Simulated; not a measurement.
# C: a line through a two-coordinate scan

One line of a two-coordinate grid on C (P6_3/mmc, No. 194; 8 atoms in the cell): amplitude of mode 4 (390 cm⁻¹) is varied, at amplitude of mode 5 (390 cm⁻¹) = −0.093 Å.

A COD entry behind a cell of this session may itself be a prediction, so a difference from it is no test against experiment.

Program: an electronic-structure code. Level of theory: DFT PBE, scalar-relativistic, plane waves, PAW. These are calculated values, not measurements.

6 further runs of the same task are left out: 6 set aside as unsound or not needed.

## (1) The starting structure

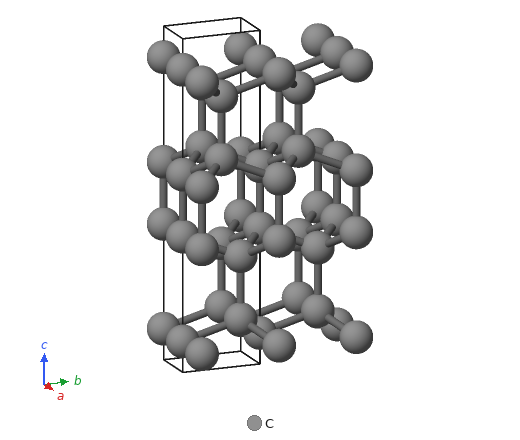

The starting structure, seen slightly off an axis (carbon grey). 2×2×1 cells are drawn. Atoms on the faces are drawn again on the opposite ones.

Coordinates:

```cif
data_structure
_symmetry_space_group_name_H-M 'P 1'
_symmetry_Int_Tables_number 1
_cell_length_a 2.5181
_cell_length_b 2.5181
_cell_length_c 8.3047
_cell_angle_alpha 90.000
_cell_angle_beta 90.000
_cell_angle_gamma 120.000
_cell_volume 45.60
loop_
_atom_site_label
_atom_site_type_symbol
_atom_site_fract_x
_atom_site_fract_y
_atom_site_fract_z
_atom_site_occupancy
C1 C 0.00000 0.00000 0.09297 1
C2 C 0.00000 0.00000 0.59297 1
C3 C 0.00000 0.00000 0.40703 1
C4 C 0.00000 0.00000 0.90703 1
C5 C 0.33333 0.66667 0.15553 1
C6 C 0.66667 0.33333 0.65553 1
C7 C 0.33333 0.66667 0.34447 1
C8 C 0.66667 0.33333 0.84447 1
```

It is the result of an earlier relaxation at this level (volume 5.70 Å³/atom; gap on the mesh: 4.54 eV).

## (2) Plan of the line

The energy is mapped over two normal modes frozen in (zone-centre modes of the cell shown).

First coordinate, amplitude of mode 4 (390 cm⁻¹), largest displacement: 11 values from −0.116 Å. Second coordinate, amplitude of mode 5 (390 cm⁻¹), largest displacement: 11 values from −0.116 Å.

Nothing else is relaxed (the cell and all other modes fixed). Energies count from the relaxed high-symmetry cell. Points are written as (first, second).

The modes come from a phonon run on the reference cell, made beforehand.

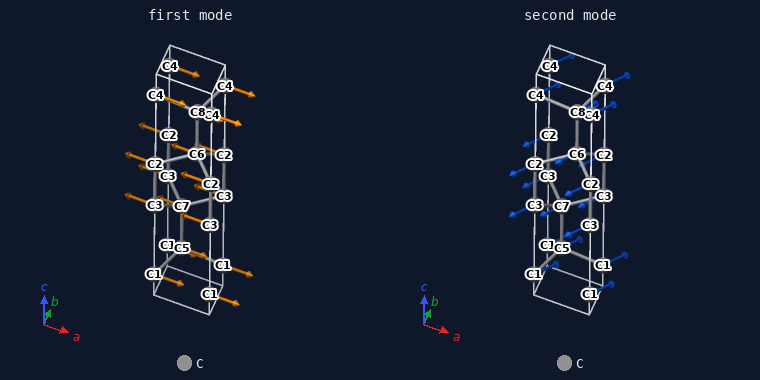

The reference structure; its two panels give the patterns of the first and the second mode as arrows.

Displacement patterns for an amplitude of 1 (Å):

```csv
atom,x1,y1,z1,x2,y2,z2
C1,1.000,0.000,0.000,0.000,1.000,0.000
C2,-1.000,0.000,0.000,0.000,-1.000,0.000
C3,-1.000,0.000,0.000,0.000,-1.000,0.000
C4,1.000,0.000,0.000,0.000,1.000,0.000
C5,0.819,0.000,0.000,0.000,0.819,0.000
C6,-0.819,0.000,0.000,0.000,-0.819,0.000
C7,-0.819,0.000,0.000,0.000,-0.819,0.000
C8,0.819,0.000,0.000,0.000,0.819,0.000
```

## (3) Grid point (−0.116 Å, −0.093 Å)

The input, input.yaml:

```yaml
crystal:
  lattice:
    - [2.5180642186, 0.0, 0.0]
    - [-1.2590321093, 2.1807075817, 0.0]
    - [0.0, 0.0, 8.3046919353]
  atoms:
    - { symbol: C, position: [-0.0673446307, -0.0425549949, 0.0929732494] }
    - { symbol: C, position: [0.0673446307, 0.0425549949, 0.5929732494] }
    - { symbol: C, position: [0.0673446307, 0.0425549949, 0.4070267506] }
    - { symbol: C, position: [-0.0673446307, -0.0425549949, 0.9070267506] }
    - { symbol: C, position: [0.2781868487, 0.6318196663, 0.1555299995] }
    - { symbol: C, position: [0.7218131513, 0.3681803337, 0.6555299995] }
    - { symbol: C, position: [0.388479818, 0.7015136671, 0.3444700005] }
    - { symbol: C, position: [0.611520182, 0.2984863329, 0.8444700005] }
basis:
  ecutwfc: 520.0
kpoints:
  mp_grid: { grid: [12, 12, 4] }
hamiltonian:
  xc: pbe
  pseudopotentials: { kind: paw, paw: { folder: soft_1 } }
scf:
  occupations: { method: gaussian, width: 0.05 }
output:
  forces: true
  stress: true
  eigenvalues: true
```

Run with:

```console
dft run input.yaml --threads 2 --pin off --max-ram 4096MiB --backend cpu --events-out ev --progress --plain --runs-dir out
```

Standard output, cut to the lines that bear on the results:

```text
Warning: RAYON_NUM_THREADS=2 ignored (pool sized by the plan → 2); use --threads N
[...]
Pseudopotentials: kind: paw
Pseudopotential: C, paw, valence charge 4, recommended cutoff 420 eV (normal), <dir>
Functional definition: PBE
[...]
Crystal: 8 atoms, lattice volume = 45.602 Å³
Basis set: ecut = 520 eV, 1243 PW (Γ), exchange–correlation on 40×40×128 points (8 copies of the dense FFT grid, shifted against one another)
Bands: 24, of which v1, the nominal top of the filled ones, is band 16 counted from 1 (15 counted from 0)
Symmetry: 2 space group operations
Space group: P21 (ITA 4), of the structure as read, at distance tolerance 3.6e-5 Å
k-points: 222 of 576 (time reversal used)
[...]
SCF iter   1: F=—  HF=-2008.061960 eV  |F-HF|=—  |Δ(HF+E_count)|=         —  Δρ=1.37e-1  dr2=6.04e0  ethr=3.10e-3  ⟨swp⟩=5.9  Hψ=24934  notcnv=0  defer=6
[...]
SCF iter   7: F=-2005.904497 eV  HF=-2005.904497 eV  |F-HF|=7.74e-9  |Δ(HF+E_count)|=   6.84e-7  Δρ=6.69e-6  dr2=1.61e-8  ethr=3.13e-10  ⟨swp⟩=10.2  Hψ=25719  notcnv=0
[...]
SCF converged after 7 iterations
Free energy (F): -2005.904497 eV
[...]
E sigma→0 (E₀):  -2005.904497 eV
Fermi energy:    15.591876 eV
[...]
--- Forces (eV/Å), atoms counted from 1 ---
  atom   1  C      0.84473307     0.63986712    -0.00116546
  atom   2  C     -0.84473307    -0.63986712    -0.00116546
  atom   3  C     -0.71871908    -0.61099379    -0.00496773
  atom   4  C      0.71871908     0.61099379    -0.00496773
  atom   5  C      0.54875593     0.48804277     0.02801551
  atom   6  C     -0.54875593    -0.48804277     0.02801551
  atom   7  C     -0.71903176    -0.52647321    -0.02188119
  atom   8  C      0.71903176     0.52647321    -0.02188119
[...]
--- Stress (GPa, compression-positive) ---
       -0.587515      -1.379269      -0.000000
       -1.379271       0.063449       0.000000
       -0.000000       0.000000       1.243649
  P = ⅓ Tr σ = 0.2399 GPa (2.399 kbar)
--- Band table (eV; the first three rows and the last of 222) ---
  k-point 0: bands = ["-8.1744", "-6.5459", "-6.4222", "-2.5376", "-0.0369", "6.5458", "6.7598", "10.4738", "10.5200", "11.2405", "11.2970", "11.9042", "11.9631", "13.2194", "13.3521", "13.3688", "18.6988", "18.7161", "18.7646", "20.4234", "20.4643", "21.1137", "21.2332"]
[...]
```

It took 29 s on 2 threads of Arm Neoverse N1, shared host; peak memory 0.56 GiB.

Energy on the map's scale: 0.495 eV.

## (4) The run at (−0.093 Å, −0.093 Å)

The input, input.yaml:

```yaml
crystal:
  lattice:
    - [2.5180642186, 0.0, 0.0]
    - [-1.2590321093, 2.1807075817, 0.0]
    - [0.0, 0.0, 8.3046919353]
  atoms:
    - { symbol: C, position: [-0.0581312041, -0.0425549949, 0.0929732494] }
    - { symbol: C, position: [0.0581312041, 0.0425549949, 0.5929732494] }
    - { symbol: C, position: [0.0581312041, 0.0425549949, 0.4070267506] }
    - { symbol: C, position: [-0.0581312041, -0.0425549949, 0.9070267506] }
    - { symbol: C, position: [0.2857314456, 0.6318196663, 0.1555299995] }
    - { symbol: C, position: [0.7142685544, 0.3681803337, 0.6555299995] }
    - { symbol: C, position: [0.3809352211, 0.7015136671, 0.3444700005] }
    - { symbol: C, position: [0.6190647789, 0.2984863329, 0.8444700005] }
basis:
  ecutwfc: 520.0
kpoints:
  mp_grid: { grid: [12, 12, 4] }
hamiltonian:
  xc: pbe
  pseudopotentials: { kind: paw, paw: { folder: soft_1 } }
scf:
  occupations: { method: gaussian, width: 0.05 }
output:
  forces: true
  stress: true
  eigenvalues: true
```

Run with:

```console
dft run input.yaml --threads 2 --pin off --max-ram 4096MiB --backend cpu --events-out ev --progress --plain --runs-dir out
```

Standard output, cut to the lines that bear on the results:

```text
Warning: RAYON_NUM_THREADS=2 ignored (pool sized by the plan → 2); use --threads N
[...]
[... 3 set-up lines as earlier in the session ...]
[...]
Crystal: 8 atoms, lattice volume = 45.602 Å³
Basis set: ecut = 520 eV, 1243 PW (Γ), exchange–correlation on 40×40×128 points (8 copies of the dense FFT grid, shifted against one another)
Bands: 24, of which v1, the nominal top of the filled ones, is band 16 counted from 1 (15 counted from 0)
[... 2 set-up lines as earlier in the session ...]
k-points: 222 of 576 (time reversal used)
[...]
SCF iter   1: F=—  HF=-2008.177042 eV  |F-HF|=—  |Δ(HF+E_count)|=         —  Δρ=1.37e-1  dr2=6.05e0  ethr=3.10e-3  ⟨swp⟩=6.0  Hψ=24899  notcnv=0  defer=7
[...]
SCF iter   7: F=-2006.013153 eV  HF=-2006.013153 eV  |F-HF|=8.05e-9  |Δ(HF+E_count)|=   6.69e-7  Δρ=6.84e-6  dr2=1.68e-8  ethr=3.13e-10  ⟨swp⟩=10.2  Hψ=25579  notcnv=0
[...]
SCF converged after 7 iterations
Free energy (F): -2006.013153 eV
[...]
E sigma→0 (E₀):  -2006.013153 eV
Fermi energy:    15.607496 eV
[...]
--- Forces (eV/Å), atoms counted from 1 ---
  atom   1  C      0.67541069     0.62491380    -0.00021212
  atom   2  C     -0.67541069    -0.62491380    -0.00021212
  atom   3  C     -0.57393063    -0.62450500    -0.00310133
  atom   4  C      0.57393063     0.62450500    -0.00310133
  atom   5  C      0.43976197     0.50829974     0.02451268
  atom   6  C     -0.43976197    -0.50829974     0.02451268
  atom   7  C     -0.57671719    -0.50839982    -0.02119833
  atom   8  C      0.57671719     0.50839982    -0.02119833
[...]
--- Stress (GPa, compression-positive) ---
       -0.210563      -1.102097      -0.000000
       -1.102099      -0.187332       0.000000
       -0.000000       0.000000       0.932302
  P = ⅓ Tr σ = 0.1781 GPa (1.781 kbar)
--- Band table (eV; the first three rows and the last of 222) ---
[... band rows left out ...]
[...]
```

It took 30 s on 2 threads of Arm Neoverse N1, shared host; peak memory 0.55 GiB.

That is 0.386 eV from the zero.

## (5) Point (−0.046 Å, −0.093 Å)

The input, input.yaml:

```yaml
crystal:
  lattice:
    - [2.5180642186, 0.0, 0.0]
    - [-1.2590321093, 2.1807075817, 0.0]
    - [0.0, 0.0, 8.3046919353]
  atoms:
    - { symbol: C, position: [-0.0397043508, -0.0425549949, 0.0929732494] }
    - { symbol: C, position: [0.0397043508, 0.0425549949, 0.5929732494] }
    - { symbol: C, position: [0.0397043508, 0.0425549949, 0.4070267506] }
    - { symbol: C, position: [-0.0397043508, -0.0425549949, 0.9070267506] }
    - { symbol: C, position: [0.3008206393, 0.6318196663, 0.1555299995] }
    - { symbol: C, position: [0.6991793607, 0.3681803337, 0.6555299995] }
    - { symbol: C, position: [0.3658460273, 0.7015136671, 0.3444700005] }
    - { symbol: C, position: [0.6341539727, 0.2984863329, 0.8444700005] }
basis:
  ecutwfc: 520.0
kpoints:
  mp_grid: { grid: [12, 12, 4] }
hamiltonian:
  xc: pbe
  pseudopotentials: { kind: paw, paw: { folder: soft_1 } }
scf:
  occupations: { method: gaussian, width: 0.05 }
output:
  forces: true
  stress: true
  eigenvalues: true
```

Run with:

```console
dft run input.yaml --threads 2 --pin off --max-ram 4096MiB --backend cpu --events-out ev --progress --plain --runs-dir out
```

Standard output, cut to the lines that bear on the results:

```text
Warning: RAYON_NUM_THREADS=2 ignored (pool sized by the plan → 2); use --threads N
[...]
[... 3 set-up lines as earlier in the session ...]
[...]
Crystal: 8 atoms, lattice volume = 45.602 Å³
Basis set: ecut = 520 eV, 1243 PW (Γ), exchange–correlation on 40×40×128 points (8 copies of the dense FFT grid, shifted against one another)
Bands: 24, of which v1, the nominal top of the filled ones, is band 16 counted from 1 (15 counted from 0)
[... 2 set-up lines as earlier in the session ...]
k-points: 222 of 576 (time reversal used)
[...]
SCF iter   1: F=—  HF=-2008.330747 eV  |F-HF|=—  |Δ(HF+E_count)|=         —  Δρ=1.37e-1  dr2=6.07e0  ethr=3.10e-3  ⟨swp⟩=6.0  Hψ=24886  notcnv=0  defer=6
[...]
SCF iter   7: F=-2006.158043 eV  HF=-2006.158043 eV  |F-HF|=8.45e-9  |Δ(HF+E_count)|=   6.51e-7  Δρ=6.94e-6  dr2=1.75e-8  ethr=3.13e-10  ⟨swp⟩=10.0  Hψ=25492  notcnv=0
[...]
SCF converged after 7 iterations
Free energy (F): -2006.158043 eV
[...]
E sigma→0 (E₀):  -2006.158043 eV
Fermi energy:    15.637694 eV
[...]
--- Forces (eV/Å), atoms counted from 1 ---
  atom   1  C      0.33741657     0.60441243     0.00088996
  atom   2  C     -0.33741657    -0.60441243     0.00088996
  atom   3  C     -0.28623370    -0.64287302    -0.00047784
  atom   4  C      0.28623370     0.64287302    -0.00047784
  atom   5  C      0.22024593     0.53531429     0.01692508
  atom   6  C     -0.22024593    -0.53531429     0.01692508
  atom   7  C     -0.28921489    -0.48356936    -0.01733686
  atom   8  C      0.28921489     0.48356936    -0.01733686
[...]
--- Stress (GPa, compression-positive) ---
        0.298737      -0.549913      -0.000000
       -0.549914      -0.530216       0.000000
       -0.000000       0.000000       0.550084
  P = ⅓ Tr σ = 0.1062 GPa (1.062 kbar)
--- Band table (eV; the first three rows and the last of 222) ---
[... band rows left out ...]
[...]
```

Run time: 30 s. Hardware: 2 threads of Arm Neoverse N1, shared host; peak memory 0.55 GiB.

Energy on the map's scale: 0.241 eV.

## (6) Point (−0.023 Å, −0.093 Å)

The input, input.yaml:

```yaml
crystal:
  lattice:
    - [2.5180642186, 0.0, 0.0]
    - [-1.2590321093, 2.1807075817, 0.0]
    - [0.0, 0.0, 8.3046919353]
  atoms:
    - { symbol: C, position: [-0.0304909241, -0.0425549949, 0.0929732494] }
    - { symbol: C, position: [0.0304909241, 0.0425549949, 0.5929732494] }
    - { symbol: C, position: [0.0304909241, 0.0425549949, 0.4070267506] }
    - { symbol: C, position: [-0.0304909241, -0.0425549949, 0.9070267506] }
    - { symbol: C, position: [0.3083652362, 0.6318196663, 0.1555299995] }
    - { symbol: C, position: [0.6916347638, 0.3681803337, 0.6555299995] }
    - { symbol: C, position: [0.3583014304, 0.7015136671, 0.3444700005] }
    - { symbol: C, position: [0.6416985696, 0.2984863329, 0.8444700005] }
basis:
  ecutwfc: 520.0
kpoints:
  mp_grid: { grid: [12, 12, 4] }
hamiltonian:
  xc: pbe
  pseudopotentials: { kind: paw, paw: { folder: soft_1 } }
scf:
  occupations: { method: gaussian, width: 0.05 }
output:
  forces: true
  stress: true
  eigenvalues: true
  write_density: true
  write_potential: true
  elf: true
  volumetric_format: npy
```

Run with:

```console
dft run input.yaml --threads 2 --pin off --max-ram 4096MiB --backend cpu --events-out ev --progress --plain --runs-dir out
```

Standard output, cut to the lines that bear on the results:

```text
Warning: RAYON_NUM_THREADS=2 ignored (pool sized by the plan → 2); use --threads N
[...]
[... 3 set-up lines as earlier in the session ...]
[...]
Crystal: 8 atoms, lattice volume = 45.602 Å³
Basis set: ecut = 520 eV, 1243 PW (Γ), exchange–correlation on 40×40×128 points (8 copies of the dense FFT grid, shifted against one another)
Bands: 24, of which v1, the nominal top of the filled ones, is band 16 counted from 1 (15 counted from 0)
[... 2 set-up lines as earlier in the session ...]
k-points: 222 of 576 (time reversal used)
[...]
SCF iter   1: F=—  HF=-2008.369240 eV  |F-HF|=—  |Δ(HF+E_count)|=         —  Δρ=1.37e-1  dr2=6.08e0  ethr=3.10e-3  ⟨swp⟩=6.0  Hψ=24874  notcnv=0  defer=6
[...]
SCF iter   7: F=-2006.194263 eV  HF=-2006.194263 eV  |F-HF|=8.67e-9  |Δ(HF+E_count)|=   6.49e-7  Δρ=6.96e-6  dr2=1.77e-8  ethr=3.13e-10  ⟨swp⟩=15.7  Hψ=40015  notcnv=0
[...]
SCF converged after 7 iterations
Free energy (F): -2006.194263 eV
[...]
E sigma→0 (E₀):  -2006.194263 eV
Fermi energy:    15.630599 eV
[...]
--- Forces (eV/Å), atoms counted from 1 ---
  atom   1  C      0.16866887     0.59918280     0.00113347
  atom   2  C     -0.16866887    -0.59918280     0.00113347
  atom   3  C     -0.14302232    -0.64752970     0.00020304
  atom   4  C      0.14302232     0.64752970     0.00020304
  atom   5  C      0.11015548     0.54206879     0.01448881
  atom   6  C     -0.11015548    -0.54206879     0.01448881
  atom   7  C     -0.14470204    -0.47722680    -0.01582538
  atom   8  C      0.14470204     0.47722680    -0.01582538
[...]
--- Stress (GPa, compression-positive) ---
        0.427218      -0.274790       0.000000
       -0.274790      -0.617494      -0.000000
        0.000000      -0.000000       0.460632
  P = ⅓ Tr σ = 0.0901 GPa (0.901 kbar)
--- Band table (eV; the first three rows and the last of 222) ---
[... band rows left out ...]
[...]
```

It took 41 s on 2 threads of Arm Neoverse N1, shared host; peak memory 0.56 GiB.

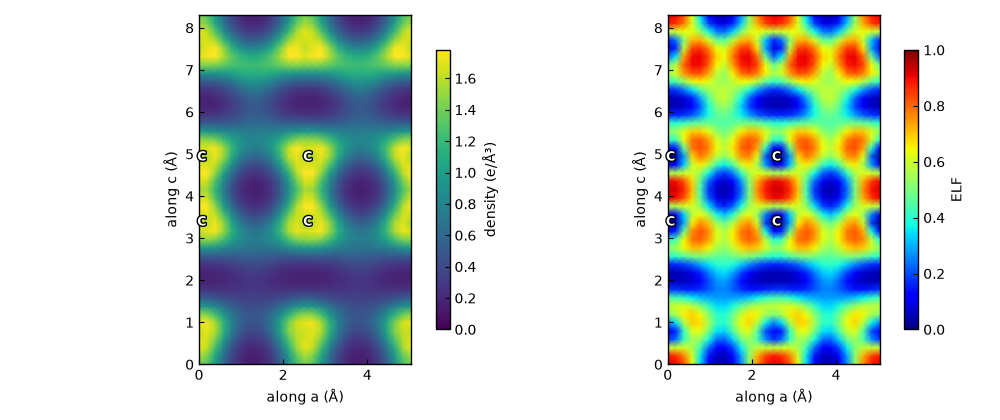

Density (left) and ELF (right) in a lattice plane of the grid's cell (edges 2.52 and 8.30 Å, at 0.043 of the third edge), which holds C. Only atoms in the plane are labelled. Both are smooth fields of the valence electrons: close to the nuclei they are not physical.

Maxima of ELF outside the ion cores: 0.95 on the C–C line, 0.7 Å from C.

Energy on the map's scale: 0.205 eV.

## (7) Point (0.000 Å, −0.093 Å)

The input, input.yaml:

```yaml
crystal:
  lattice:
    - [2.5180642186, 0.0, 0.0]
    - [-1.2590321093, 2.1807075817, 0.0]
    - [0.0, 0.0, 8.3046919353]
  atoms:
    - { symbol: C, position: [-0.0212774974, -0.0425549949, 0.0929732494] }
    - { symbol: C, position: [0.0212774974, 0.0425549949, 0.5929732494] }
    - { symbol: C, position: [0.0212774974, 0.0425549949, 0.4070267506] }
    - { symbol: C, position: [-0.0212774974, -0.0425549949, 0.9070267506] }
    - { symbol: C, position: [0.3159098331, 0.6318196663, 0.1555299995] }
    - { symbol: C, position: [0.6840901669, 0.3681803337, 0.6555299995] }
    - { symbol: C, position: [0.3507568335, 0.7015136671, 0.3444700005] }
    - { symbol: C, position: [0.6492431665, 0.2984863329, 0.8444700005] }
basis:
  ecutwfc: 520.0
kpoints:
  mp_grid: { grid: [12, 12, 4] }
hamiltonian:
  xc: pbe
  pseudopotentials: { kind: paw, paw: { folder: soft_1 } }
scf:
  occupations: { method: gaussian, width: 0.05 }
output:
  forces: true
  stress: true
  eigenvalues: true
```

Run with:

```console
dft run input.yaml --threads 2 --pin off --max-ram 4096MiB --backend cpu --events-out ev --progress --plain --runs-dir out
```

Standard output, cut to the lines that bear on the results:

```text
Warning: RAYON_NUM_THREADS=2 ignored (pool sized by the plan → 2); use --threads N
[...]
[... 3 set-up lines as earlier in the session ...]
[...]
Crystal: 8 atoms, lattice volume = 45.602 Å³
Basis set: ecut = 520 eV, 1243 PW (Γ), exchange–correlation on 40×40×128 points (8 copies of the dense FFT grid, shifted against one another)
Bands: 24, of which v1, the nominal top of the filled ones, is band 16 counted from 1 (15 counted from 0)
Symmetry: 4 space group operations
Space group: Cmc21 (ITA 36), of the structure as read, at distance tolerance 3.6e-5 Å
k-points: 129 of 576 (time reversal used)
[...]
SCF iter   1: F=—  HF=-2008.382211 eV  |F-HF|=—  |Δ(HF+E_count)|=         —  Δρ=1.37e-1  dr2=6.08e0  ethr=3.10e-3  ⟨swp⟩=5.9  Hψ=14433  notcnv=0  defer=2
[...]
SCF iter   7: F=-2006.206336 eV  HF=-2006.206336 eV  |F-HF|=8.83e-9  |Δ(HF+E_count)|=   6.47e-7  Δρ=6.99e-6  dr2=1.79e-8  ethr=3.13e-10  ⟨swp⟩=10.2  Hψ=14850  notcnv=0
[...]
SCF converged after 7 iterations
Free energy (F): -2006.206336 eV
[...]
E sigma→0 (E₀):  -2006.206336 eV
Fermi energy:    15.628198 eV
[...]
--- Forces (eV/Å), atoms counted from 1 ---
  atom   1  C      0.00000000     0.59743066     0.00121068
  atom   2  C      0.00000000    -0.59743066     0.00121068
  atom   3  C      0.00000000    -0.64908842     0.00043303
  atom   4  C      0.00000000     0.64908842     0.00043303
  atom   5  C      0.00000000     0.54432078     0.01362714
  atom   6  C      0.00000000    -0.54432078     0.01362714
  atom   7  C      0.00000000    -0.47509952    -0.01527169
  atom   8  C      0.00000000     0.47509952    -0.01527169
[...]
--- Stress (GPa, compression-positive) ---
        0.470144      -0.000000       0.000000
       -0.000000      -0.646724       0.000000
        0.000000       0.000000       0.431365
  P = ⅓ Tr σ = 0.0849 GPa (0.849 kbar)
--- Band table (eV; the first three rows and the last of 129) ---
[... band rows left out ...]
[...]
```

It took 17 s on 2 threads of Arm Neoverse N1, shared host; peak memory 0.45 GiB.

Energy on the map's scale: 0.193 eV.

## (8) The line in numbers

```
amplitude of mode 4 (390 cm⁻¹), largest displacement (Å)  step  energy (eV)  slope (eV per Å)  pressure (GPa)  band gap on the k-mesh (eV)  largest force on an atom (eV/Å)
                                                  −0.116     3        0.495              −5.2           0.240                        4.447                             1.06
                                                  −0.093     4        0.386              −4.2           0.178                        4.497                             0.92
                                                  −0.070     –        0.302              −3.1           0.135                        4.528                             0.80
                                                  −0.046     5        0.241              −2.1           0.106                        4.540                             0.70
                                                  −0.023     6        0.205              −1.0           0.090                        4.522                             0.66
                                                   0.000     7        0.193               0.0           0.085                        4.516                             0.65
                                                   0.023     –        0.205               1.0           0.090                        4.522                             0.66
                                                   0.046     –        0.241               2.1           0.106                        4.540                             0.70
                                                   0.070     –        0.302               3.1           0.135                        4.528                             0.80
                                                   0.093     –        0.386               4.2           0.178                        4.497                             0.92
                                                   0.116     –        0.495               5.2           0.240                        4.447                             1.06
```

Energies count from the relaxed high-symmetry cell. Rows without a step come from runs not printed here or follow by symmetry. Slopes come from the forces (and the stress, where the cell changes), not from differences of energies.

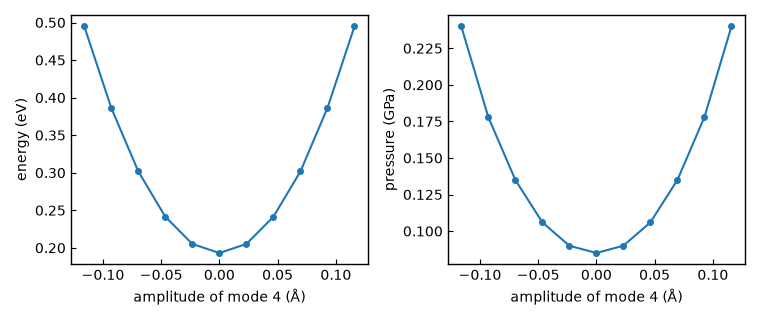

Energy and pressure along the line.

What this shows: Along the line the energy is lowest at 0.000 Å, 0.193 eV from the zero. Energies and slopes round the minimum, fitted together, put the minimum at 0.0000 Å, with a curvature of about 45 eV per Å². The highest point computed, at −0.116 Å, lies 0.302 eV above the lowest. This is one cut through a surface in two coordinates; the map's lowest point lies off it. A rigid map gives upper bounds: relaxing the other coordinates can only lower a point.

These are semilocal Kohn-Sham gaps, which aren't the measured quantity. Such gaps usually fall short of the measured ones.
